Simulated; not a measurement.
## Run report: LaYO, geometry relaxation

LaYO (P-6m2, 3 atoms in the cell), computed with DFT PBE, scalar-relativistic, plane waves, PAW, no spin polarisation.

The structure was made by a generator, so it may or may not be a known phase.

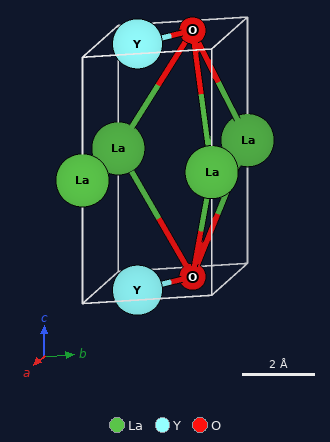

Figure 1. The starting structure (ball-and-stick view of the cell of the calculation, seen slightly off an axis).

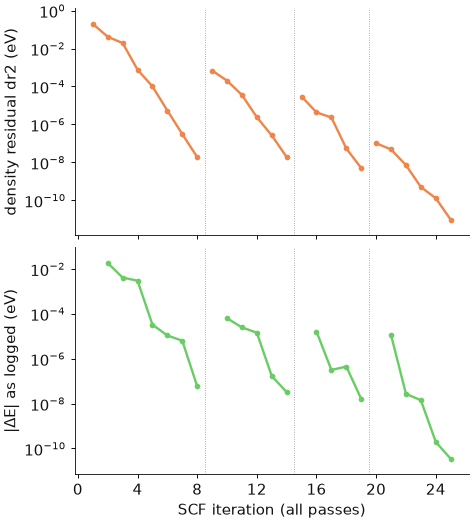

Figure 2. Convergence of the self-consistent field: density residual dr2 and size of the energy change against the SCF iteration. The dotted lines part the SCF passes of the relaxation: geometry steps, rejected trials and re-solves on a re-selected basis. The passes take 8, 6, 5 and 6 iterations.

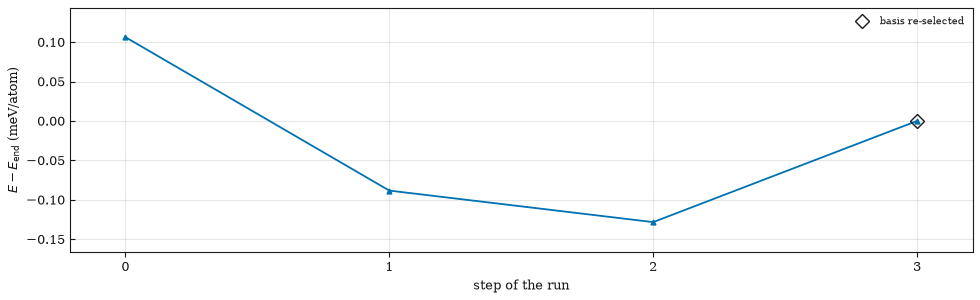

Figure 3. Progress of the relaxation, step by step (the first geometry is step 0 here and step 1 in the log). Over 2 geometry steps the energy falls by 0.2 meV per atom. All forces vanish by symmetry, so only the cell relaxes. Pressure: −0.23 GPa at the start and 0.00 GPa at the end. No atom moves by more than 0.005 Å relative to the cell. Cell: a = b 3.737 → 3.733 Å (−0.1 %), c 7.123 → 7.100 Å (−0.3 %). Volume −0.5 %. Among the contacts that change: La1–O3 4.164 → 4.153 Å. The space group stays P-6m2 (No. 187). A last SCF at the same geometry on a re-selected plane-wave basis shifts the energy by +0.1 meV per atom. (Atoms are counted from 1 in the order of the input.)

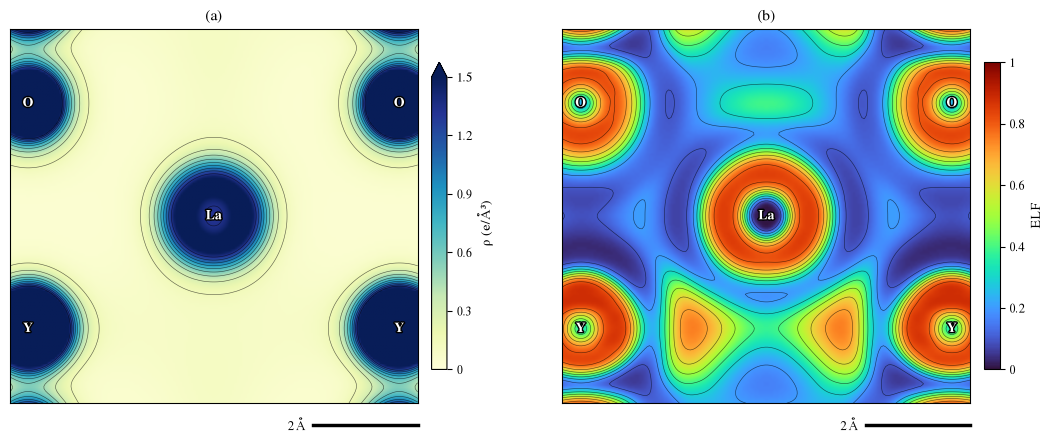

Figure 4. (a) valence charge density (pseudo); (b) electron localisation function on the (110) plane of the conventional cell. The section cuts through La, Y and O sites. Away from the nuclei the density in this plane falls to 0.04 e/Å³ at its lowest. The strong features right at La and Y lie inside the PAW spheres (semicore, d or f shells) and say nothing about bonding. The fields are those of the smooth PAW valence density.

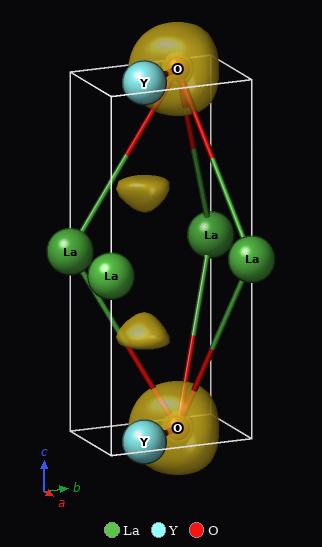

Figure 5. Isosurface of the electron localisation function at 0.65 (yellow), seen slightly off an axis. Only the valence region is drawn (cores and ρ < 0.01 e/Å³ removed). Sticks mark near contacts. The outline is the cell set on symmetry axes. Values along the shortest contacts: Y–O (2.16 Å): the ELF peaks at about 0.85 in the valence shell of O, 0.6 Å from its nucleus, and drops to about 0.20 between the two atoms; no shared pair; the contact is polar.

These pictures come from the run below.

## Input file
```yaml
crystal:
  lattice:
    - [3.7367951423, 0.0, 0.0]
    - [-1.8683975711, 3.236159522, 0.0]
    - [0.0, 0.0, 7.1232753634]
  atoms:
    - { symbol: La, position: [0.0, 0.0, 0.5] }
    - { symbol: "Y", position: [0.6666666667, 0.3333333333, 0.0] }
    - { symbol: O, position: [0.3333333333, 0.6666666667, 0.0] }
basis:
  ecutwfc: 420
kpoints:
  mp_grid: { grid: [12, 12, 8] }
hamiltonian:
  xc: pbe
scf:
  occupations: { method: gaussian, width: 0.1 }
output:
  forces: true
  stress: true
  eigenvalues: true
  write_density: true
  write_potential: true
  elf: true
  volumetric_format: npy
relax:
  adjacent_minimum: "off"
  f_tol: 0.01
  max_steps: 80
  cell: { stress_tol: 0.05 }
```

Command:
```bash
dft run input.yaml --threads 1 --pin off --max-ram 2560MiB --backend cpu --events-out ev --progress --plain --runs-dir out
```

## Log
```
Engine: dft, x86_64-unknown-linux-gnu
Pseudopotentials: kind: paw
Pseudopotential: La, paw, valence charge 11, recommended cutoff 420 eV (normal), La.paw
Pseudopotential: Y, paw, valence charge 11, recommended cutoff 420 eV (normal), Y.paw
Pseudopotential: O, paw, valence charge 6, recommended cutoff 420 eV (normal), O.paw
Functional definition: PBE
  parameter kappa = 0.804
  parameter beta = 0.06672455060314922
  exchange = pbe_x(kappa = kappa, mu = beta*pi^2/3)
  correlation = pbe_c(beta = beta)
Crystal: 3 atoms, lattice volume = 86.141 Å³
Basis set: ecut = 420 eV, 1715 PW (Γ), exchange–correlation on 50×50×96 points (8 copies of the dense FFT grid, shifted against one another)
Bands: 18, of which v1, the nominal top of the filled ones, is band 14 counted from 1 (13 counted from 0)
Symmetry: 12 space group operations
Space group: P-6m2 (ITA 187), of the structure as read, at distance tolerance 4.4e-5 Å
k-points: 95 of 1152 (time reversal used)
Non-local potential: La, projectors of the file, l = 0: 3, l = 1: 2, l = 2: 2, l = 3: 3
Non-local potential: Y, projectors of the file, l = 0: 3, l = 1: 2, l = 2: 2, l = 3: 1
Non-local potential: O, projectors of the file, l = 0: 2, l = 1: 2, l = 2: 1
PAW form: soft (Blöchl's): semilocal exchange-correlation on the pseudo side does not see the compensation charge
PAW one-centre angular grid: La, 590 points (default); XC on 64 Gauss nodes
PAW one-centre angular grid: Y, 590 points (default); XC on 64 Gauss nodes
PAW one-centre angular grid: O, 110 points (default); XC on 64 Gauss nodes
Initial density: superposition of atomic densities (neutral atoms: chi_scale 0, normalization atom), corrected by the library's trained network
Initial wavefunctions: pseudopotential atomic-orbital guess
Functional: x = pbe(κ = 0.804, μ = 0.2195149727645171), c = pbe(β = 0.06672455060314922)
SCF iter   1: F=—  HF=-10668.566522 eV  |F-HF|=—  |Δ(HF+E_count)|=         —  Δρ=8.94e-3  dr2=2.00e-1  ethr=1.77e-3  ⟨swp⟩=4.1  Hψ=7256  notcnv=0
preconditioner: auto → Kerker (q_TF=auto, 2.262 Å⁻¹)  [metal: Δε(μ)=0.012 eV  Ē_g=4.010 eV  σ=0.100 eV  W_gap=0.07  n_scr=22 (ndim 8)  ℏωp=12.7 eV  f_vac=0.000  D(μ)=2.27/eV (n_scr^D=22)]
SCF iter   2: F=—  HF=-10668.548136 eV  |F-HF|=—  |Δ(HF+E_count)|=   1.84e-2  Δρ=4.57e-3  dr2=4.15e-2  ethr=7.14e-4  ⟨swp⟩=2.4  Hψ=3339  notcnv=0
SCF iter   3: F=—  HF=-10668.544050 eV  |F-HF|=—  |Δ(HF+E_count)|=   4.09e-3  Δρ=2.25e-3  dr2=1.94e-2  ethr=1.48e-4  ⟨swp⟩=2.0  Hψ=2031  notcnv=0
SCF iter   4: F=—  HF=-10668.541072 eV  |F-HF|=—  |Δ(HF+E_count)|=   2.98e-3  Δρ=8.08e-4  dr2=7.67e-4  ethr=6.95e-5  ⟨swp⟩=2.1  Hψ=2476  notcnv=0
SCF iter   5: F=—  HF=-10668.541039 eV  |F-HF|=—  |Δ(HF+E_count)|=   3.27e-5  Δρ=2.48e-4  dr2=1.00e-4  ethr=2.74e-6  ⟨swp⟩=2.1  Hψ=2520  notcnv=0
SCF iter   6: F=—  HF=-10668.541050 eV  |F-HF|=—  |Δ(HF+E_count)|=   1.08e-5  Δρ=6.12e-5  dr2=5.35e-6  ethr=3.58e-7  ⟨swp⟩=1.6  Hψ=1800  notcnv=0
SCF iter   7: F=—  HF=-10668.541044 eV  |F-HF|=—  |Δ(HF+E_count)|=   6.32e-6  Δρ=1.50e-5  dr2=3.09e-7  ethr=1.91e-8  ⟨swp⟩=2.0  Hψ=2866  notcnv=0
SCF iter   8: F=-10668.541044 eV  HF=-10668.541044 eV  |F-HF|=9.99e-10  |Δ(HF+E_count)|=   5.91e-8  Δρ=4.06e-6  dr2=1.88e-8  ethr=3.57e-10  ⟨swp⟩=11.2  Hψ=13261  notcnv=0
SCF 1 converged in 8 iterations: F = -10668.541044 eV  dr2 = 1.88e-8
  greatest PAW one-centre occupation: 0.994 electrons in one spin orbital (limit 2), on the Y atom at site 1 (counted from 0), in its partial waves of l = 0
relax step   1: F+E_penalty+E_count = -10668.54104383 eV  Δ(F+E_penalty+E_count) = +0.000e0 eV  max|allowed force component| = 5.243e-17 eV/Å  Δτ_max = 0.0000 Å  P = -0.227 GPa  Ω = 86.141 Å³  (8 SCF iters, dr2 threshold 1.00e-7 eV, accepted)
Crystal: 3 atoms, lattice volume = 85.774 Å³
Basis set: ecut = 420 eV, 1703 PW (Γ), exchange–correlation on 50×50×96 points (8 copies of the dense FFT grid, shifted against one another)
Initial density: handed on by an earlier stage of this run
Initial wavefunctions: those handed on with the density
iter 1 solved again at ethr=2.48e-6 eV; its pass at ethr=3.10e-3 eV (dr2=6.94e-4 eV) is discarded
SCF iter   1: F=—  HF=-10668.541731 eV  |F-HF|=—  |Δ(HF+E_count)|=         —  Δρ=3.52e-4  dr2=6.88e-4  ethr=2.48e-6  ⟨swp⟩=1.1  Hψ=11451  notcnv=0
preconditioner: auto → Kerker (q_TF=auto, 2.264 Å⁻¹)  [metal: Δε(μ)=0.014 eV  Ē_g=4.238 eV  σ=0.100 eV  W_gap=0.08  n_scr=22 (ndim 8)  ℏωp=12.7 eV  f_vac=0.000  D(μ)=2.19/eV (n_scr^D=22)]
SCF iter   2: F=—  HF=-10668.541668 eV  |F-HF|=—  |Δ(HF+E_count)|=   6.35e-5  Δρ=1.99e-4  dr2=2.02e-4  ethr=2.46e-6  ⟨swp⟩=1.0  Hψ=1710  notcnv=0
SCF iter   3: F=—  HF=-10668.541643 eV  |F-HF|=—  |Δ(HF+E_count)|=   2.47e-5  Δρ=1.58e-4  dr2=3.55e-5  ethr=7.22e-7  ⟨swp⟩=2.0  Hψ=2004  notcnv=0
SCF iter   4: F=—  HF=-10668.541629 eV  |F-HF|=—  |Δ(HF+E_count)|=   1.44e-5  Δρ=4.93e-5  dr2=2.39e-6  ethr=1.27e-7  ⟨swp⟩=2.0  Hψ=2450  notcnv=0
SCF iter   5: F=—  HF=-10668.541628 eV  |F-HF|=—  |Δ(HF+E_count)|=   1.69e-7  Δρ=1.44e-5  dr2=2.62e-7  ethr=8.54e-9  ⟨swp⟩=2.1  Hψ=2623  notcnv=0
SCF iter   6: F=-10668.541628 eV  HF=-10668.541628 eV  |F-HF|=1.15e-10  |Δ(HF+E_count)|=   3.25e-8  Δρ=3.67e-6  dr2=1.90e-8  ethr=5.55e-10  ⟨swp⟩=9.2  Hψ=12187  notcnv=0
SCF 2 converged in 6 iterations: F = -10668.541628 eV  dr2 = 1.90e-8
relax step   2: F+E_penalty+E_count = -10668.54162848 eV  Δ(F+E_penalty+E_count) = -5.847e-4 eV  max|allowed force component| = 3.223e-16 eV/Å  Δτ_max = 0.0000 Å  P = -0.010 GPa  Ω = 85.774 Å³  energy of the carried Pulay correction = +3.084e-4 eV  (6 SCF iters, dr2 threshold 1.55e-7 eV, accepted)
Crystal: 3 atoms, lattice volume = 85.674 Å³
iter 1 solved again at ethr=1.08e-7 eV; its pass at ethr=3.10e-3 eV (dr2=3.02e-5 eV) is discarded
SCF iter   1: F=—  HF=-10668.541764 eV  |F-HF|=—  |Δ(HF+E_count)|=         —  Δρ=1.58e-4  dr2=2.94e-5  ethr=1.08e-7  ⟨swp⟩=2.3  Hψ=12974  notcnv=0
preconditioner: auto → Kerker (q_TF=auto, 2.264 Å⁻¹)  [metal: Δε(μ)=0.011 eV  Ē_g=4.244 eV  σ=0.100 eV  W_gap=0.06  n_scr=22 (ndim 8)  ℏωp=12.7 eV  f_vac=0.000  D(μ)=2.18/eV (n_scr^D=22)]
SCF iter   2: F=—  HF=-10668.541748 eV  |F-HF|=—  |Δ(HF+E_count)|=   1.62e-5  Δρ=7.39e-5  dr2=4.29e-6  ethr=1.05e-7  ⟨swp⟩=2.0  Hψ=2419  notcnv=0
SCF iter   3: F=—  HF=-10668.541749 eV  |F-HF|=—  |Δ(HF+E_count)|=   3.14e-7  Δρ=3.46e-5  dr2=2.32e-6  ethr=1.53e-8  ⟨swp⟩=2.0  Hψ=2510  notcnv=0
SCF iter   4: F=—  HF=-10668.541748 eV  |F-HF|=—  |Δ(HF+E_count)|=   4.46e-7  Δρ=9.18e-6  dr2=5.37e-8  ethr=8.28e-9  ⟨swp⟩=2.0  Hψ=2056  notcnv=0
SCF iter   5: F=-10668.541748 eV  HF=-10668.541748 eV  |F-HF|=1.89e-9  |Δ(HF+E_count)|=   1.61e-8  Δρ=2.02e-6  dr2=4.96e-9  ethr=5.20e-11  ⟨swp⟩=7.7  Hψ=10590  notcnv=0
SCF 3 converged in 5 iterations: F = -10668.541748 eV  dr2 = 4.96e-9
relax step   3: F+E_penalty+E_count = -10668.54174810 eV  Δ(F+E_penalty+E_count) = -1.196e-4 eV  max|allowed force component| = 2.020e-16 eV/Å  Δτ_max = 0.0000 Å  P = +0.005 GPa  Ω = 85.674 Å³  energy of the carried Pulay correction = +3.912e-4 eV  (5 SCF iters, dr2 threshold 1.46e-8 eV, accepted)
Initial wavefunctions: pseudopotential atomic-orbital guess (no wavefunctions were taken with the density)
iter 1 solved again at ethr=2.82e-7 eV; its pass at ethr=3.10e-3 eV (dr2=7.90e-5 eV) is discarded
SCF iter   1: F=—  HF=-10668.541374 eV  |F-HF|=—  |Δ(HF+E_count)|=         —  Δρ=2.36e-5  dr2=1.01e-7  ethr=2.82e-7  ⟨swp⟩=3.4  Hψ=12943  notcnv=0
preconditioner: auto → Kerker (q_TF=auto, 2.264 Å⁻¹)  [metal: Δε(μ)=0.011 eV  Ē_g=4.247 eV  σ=0.100 eV  W_gap=0.06  n_scr=22 (ndim 8)  ℏωp=12.7 eV  f_vac=0.000  D(μ)=2.19/eV (n_scr^D=22)]
SCF iter   2: F=—  HF=-10668.541363 eV  |F-HF|=—  |Δ(HF+E_count)|=   1.12e-5  Δρ=1.21e-5  dr2=4.79e-8  ethr=3.61e-10  ⟨swp⟩=2.7  Hψ=3477  notcnv=0
SCF iter   3: F=—  HF=-10668.541363 eV  |F-HF|=—  |Δ(HF+E_count)|=   2.71e-8  Δρ=6.33e-6  dr2=7.07e-9  ethr=1.71e-10  ⟨swp⟩=2.0  Hψ=2017  notcnv=0
SCF iter   4: F=—  HF=-10668.541363 eV  |F-HF|=—  |Δ(HF+E_count)|=   1.41e-8  Δρ=8.30e-7  dr2=4.97e-10  ethr=2.52e-11  ⟨swp⟩=2.0  Hψ=2624  notcnv=0
SCF iter   5: F=—  HF=-10668.541363 eV  |F-HF|=—  |Δ(HF+E_count)|=  1.95e-10  Δρ=3.08e-7  dr2=1.28e-10  ethr=1.77e-12  ⟨swp⟩=2.0  Hψ=2534  notcnv=0
SCF iter   6: F=-10668.541363 eV  HF=-10668.541363 eV  |F-HF|=1.82e-12  |Δ(HF+E_count)|=  3.46e-11  Δρ=1.06e-7  dr2=9.42e-12  ethr=1.00e-12  ⟨swp⟩=4.9  Hψ=8791  notcnv=0
SCF 4 converged in 6 iterations: F = -10668.541363 eV  dr2 = 9.42e-12
relax step   4: F+E_penalty+E_count = -10668.54136257 eV  Δ(F+E_penalty+E_count) = +3.855e-4 eV  max|allowed force component| = 1.511e-16 eV/Å  Δτ_max = 0.0000 Å  P = -0.004 GPa  Ω = 85.674 Å³  stress off target by 3.04e-2 GPa  SCF on the basis re-selected at this cell (its energy is not comparable with the rows above)  (6 SCF iters)
basis re-selected at this cell: Δ(F+E_penalty+E_count) = +3.855e-4 eV, ΔP = -0.008 GPa vs the last step (what re-selecting the basis moved, of the pressure what is left beyond the Pulay correction that the steps carried, after the strain that the cell walked since its last selection, with what the two solves' SCF thresholds leave and, on support functions, any second-order correction that the steps lacked; it is no measure of the basis error at this ecutwfc). This SCF's stress stands 3.04e-2 GPa from its target on what of the cell is left free (relax.cell.stress_tol is 5.00e-2 GPa) and its largest allowed force component is 1.51e-16 eV/Å (relax.f_tol is 1.00e-2 eV/Å): within both
SCF converged after 6 iterations
Free energy (F): -10668.541363 eV
Harris-Foulkes:  -10668.541363 eV  (|F-HF|=1.82e-12)
Internal energy: -10668.530428 eV  (E = F + TS)
E sigma→0 (E₀):  -10668.535895 eV
Entropy (-TS):   -0.010935 eV (-3.645 meV/atom)
Fermi energy:    9.143279 eV
--- Per-component energies (eV) ---
  E_band       = -207.264254
  E_kinetic    = 672.564666
  E_local      = -1682.251594  (includes V_loc(G=0)·N_el)
  E_nonlocal   = 192.393400
  E_hartree    = 601.008518
  E_xc         = -386.226410
  E_vxc        = -440.407223  (∫ρ·V_xc dr)
  E_paw        = -8399.037674  (= ΣΔE_a)
  E_vpaw       = -151.582910  (= ΣTr[D̂ρ^β])
  E_aug_tail   = 0.002428  (compensation charges beyond the density's cutoff)
  E_ewald      = -1666.983761
  E_smearing   = -0.010935  (= −TS)
  E_closure    = -0.000000  (closes the sum)
  Σ components = -10668.541363   (vs F -10668.541363, Δ=0.00e0)
--- Forces (eV/Å), atoms counted from 1 ---
  atom   1  La    -0.00000000    -0.00000000     0.00000000
  atom   2  Y     -0.00000000    -0.00000000     0.00000000
  atom   3  O      0.00000000     0.00000000    -0.00000000
  max |Σ_I F_I| component: 4.63e-17 eV/Å
--- Stress (GPa, compression-positive) ---
        0.009871       0.000000      -0.000000
        0.000000       0.009871       0.000000
       -0.000000       0.000000      -0.030350
  P = ⅓ Tr σ = -0.0035 GPa (-0.035 kbar)
--- Band table (eV; the first three rows and the last of 95) ---
  k-point 0: bands = ["-33.8320", "-24.0842", "-13.8682", "-13.7903", "-13.7903", "-10.1680", "-7.8294", "-7.1599", "-7.1599", "3.3342", "3.3342", "4.6319", "6.1351", "8.2745", "10.1215", "10.1831", "10.5378", "10.5378"]
  k-point 1: bands = ["-33.8320", "-24.0842", "-13.8679", "-13.7903", "-13.7903", "-10.1684", "-7.8299", "-7.1599", "-7.1599", "3.3341", "3.3341", "4.5947", "6.2483", "8.2621", "10.1219", "10.1385", "10.5399", "10.5399"]
  k-point 2: bands = ["-33.8320", "-24.0842", "-13.8672", "-13.7903", "-13.7903", "-10.1693", "-7.8310", "-7.1599", "-7.1599", "3.3336", "3.3336", "4.5170", "6.5401", "8.2076", "9.9594", "10.1272", "10.4486", "10.5458"]
  k-point 94: bands = ["-33.7819", "-23.9367", "-14.8856", "-14.0870", "-13.8034", "-8.6892", "-7.9114", "-7.9066", "-7.6338", "3.7512", "4.2036", "5.0047", "8.5165", "8.9305", "9.3729", "9.3772", "9.9012", "10.0565"]
--- Relaxed structure (3 steps of the walk, 3 accepted, 1 SCFs on fresh bases) ---
  F+E_penalty+E_count = -10668.54136257 eV   max|allowed force component| = 1.511e-16 eV/Å   (the final SCF, on the basis selected at the relaxed cell)
  cell:  # Å, volume = 85.6741 Å³
    - [3.7327658755251427, -2.883640479686338e-11, 3.0065418753889444e-19]
    - [-1.8663829377375984, 3.232670074598854, -1.5032709376743616e-19]
    - [5.731228192698756e-19, -6.212702625203092e-34, 7.0999827750154365]
  atoms:
    - { symbol: La, position: [3.2500067811534605e-34, -5.290028864793885e-35, 0.4999999999999999] }
    - { symbol: Y, position: [0.6666666666666665, 0.33333333333333337, -7.222237291452134e-35] }
    - { symbol: O, position: [0.3333333333333333, 0.6666666666666667, -3.8976169320096815e-35] }
```

## Trajectory as extended XYZ (Å, eV, eV/Å), 4 frames, from step=1 to step=4
```
3
Lattice="3.7368 0.0000 0.0000 -1.8684 3.2362 0.0000 0.0000 0.0000 7.1233" Properties=species:S:1:pos:R:3:forces:R:3 step=1 energy=-10668.54104 pressure_GPa=-0.23
La    0.0000    0.0000    3.5616    0.0000   0.0000   0.0000
Y     1.8684    1.0787    0.0000    0.0000   0.0000   0.0000
O     0.0000    2.1574    0.0000    0.0000   0.0000   0.0000
3
Lattice="3.7324 0.0000 0.0000 -1.8662 3.2324 0.0000 0.0000 0.0000 7.1096" Properties=species:S:1:pos:R:3:forces:R:3 step=2 energy=-10668.54163 pressure_GPa=-0.01
La    0.0000    0.0000    3.5548    0.0000   0.0000   0.0000
Y     1.8662    1.0775    0.0000    0.0000   0.0000   0.0000
O     0.0000    2.1549    0.0000    0.0000   0.0000   0.0000
3
Lattice="3.7328 0.0000 0.0000 -1.8664 3.2327 0.0000 0.0000 0.0000 7.1000" Properties=species:S:1:pos:R:3:forces:R:3 step=3 energy=-10668.54175 pressure_GPa=0.00
La    0.0000    0.0000    3.5500    0.0000   0.0000   0.0000
Y     1.8664    1.0776    0.0000    0.0000   0.0000   0.0000
O     0.0000    2.1551    0.0000    0.0000   0.0000   0.0000
3
Lattice="3.7328 0.0000 0.0000 -1.8664 3.2327 0.0000 0.0000 0.0000 7.1000" Properties=species:S:1:pos:R:3:forces:R:3 step=4 energy=-10668.54136 pressure_GPa=-0.00
La    0.0000    0.0000    3.5500    0.0000   0.0000   0.0000
Y     1.8664    1.0776    0.0000    0.0000   0.0000   0.0000
O     0.0000    2.1551    0.0000    0.0000   0.0000   0.0000
```

## Summary

| quantity | value |
| --- | --- |
| outcome | converged |
| space group (tolerance 0.01 Å) | P-6m2 (187) |
| electrons treated | 28 |
| free energy | −10668.5414 eV |
| Fermi energy | 9.143 eV |
| gap on the k-point mesh | none (metallic) |
| pressure | 0.00 GPa |
| final volume | 85.67 Å³ |
| largest force (length of the vector) at the end | under 0.001 eV/Å |
| final cell | a = 3.733 Å, b = 3.733 Å, c = 7.100 Å, α = 90.00°, β = 90.00°, γ = 120.00° |
| hardware | 1 thread of Intel Xeon (Emerald Rapids), 32 GiB of memory available, shared host |
| wall time | 31 s |
| peak memory | 0.52 GiB |
